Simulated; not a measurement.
Consider Yb.

```
Yb
1.0
     0.03185   -2.72639   -2.71211
    -2.70342   -2.74044    0.04590
    -2.71159    0.05407   -2.73433
Yb
1
Cartesian
  -1.3517 -1.3702 0.0229
```

Space group P-1; changed on purpose from its base cell (cell strained at random at fixed volume); computed pressure about −2 GPa in this cell; no Hubbard U on the f states and no spin–orbit coupling; the program warned that a starting moment wasn't kept; spin-polarised.

Level of theory: the program Kohn-Sham DFT of a periodic cell, PBE, all-electron PAW datasets made for the crystal.

**What will maps of the electron localisation function show?**

Yb–Yb (3.85 Å): the ELF is about 0.25 at the midpoint: no localised pair shows between them.
Yb–Yb (3.88 Å): the ELF is about 0.25 at the midpoint: no localised pair shows between them.

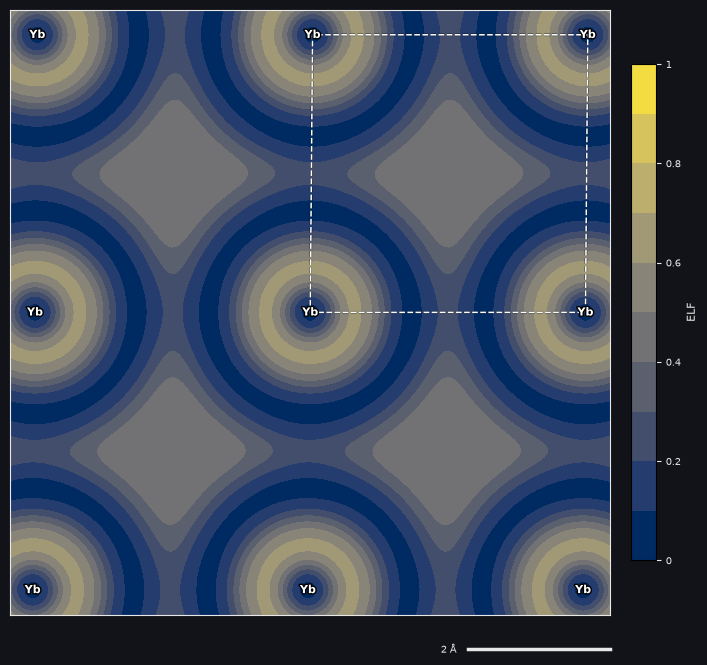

Computed electron localisation function on the (110) plane of the conventional cell. 

The run behind this took 57 s of wall time on 2 threads of Arm Neoverse V1, with a peak memory of 0.61 GiB. The host was shared with other jobs. The program was a development build.
